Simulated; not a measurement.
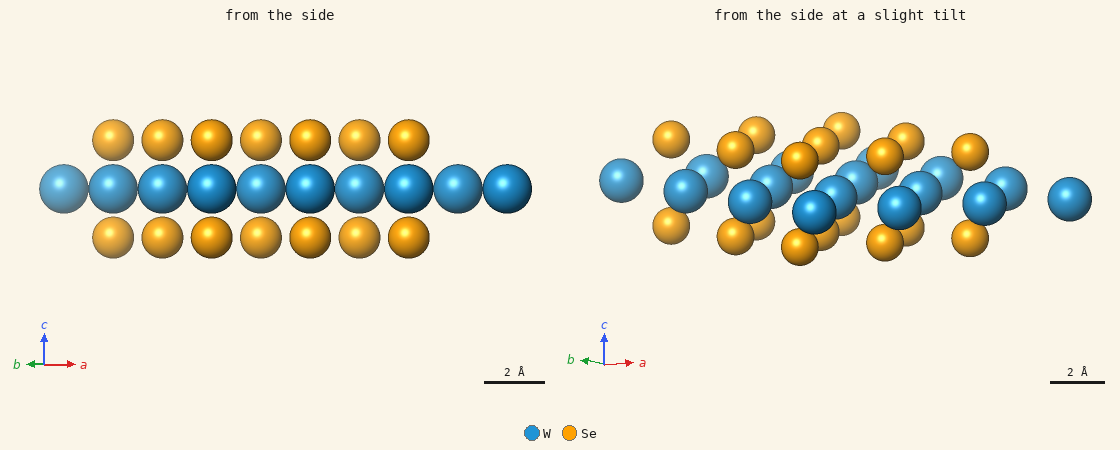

A spheres-only picture of a periodic sheet, seen from the side and from the side at a slight tilt. The surface normal points up in side views; the vacuum is left out. 3×3 cells are drawn in the plane, with atoms at the edges repeated.

The cell holds 1 W, 2 Se.

Question: How is each face terminated?

Answer: The top face ends in Se, the bottom face in Se. The two faces are alike.

Question: What is its extent along the surface normal?

Answer: About 3.3 Å from the lowest to the highest atom.

Question: What is the stacking of atomic planes, top to bottom?

Answer: Three planes: Se / W / Se.

The initial geometry was a structure listed in the Materials Project. It was relaxed with DFT PBEsol, scalar-relativistic, plane waves, PAW under a constraint or pressure on the cell, so some stress remains.

Cost: the PBEsol cell relaxation behind this (3 atoms in its input) took 2.1 min of wall time on one thread of AMD EPYC 7571, with a peak memory of 0.53 GiB. The host was shared with other jobs. The program was a development build.
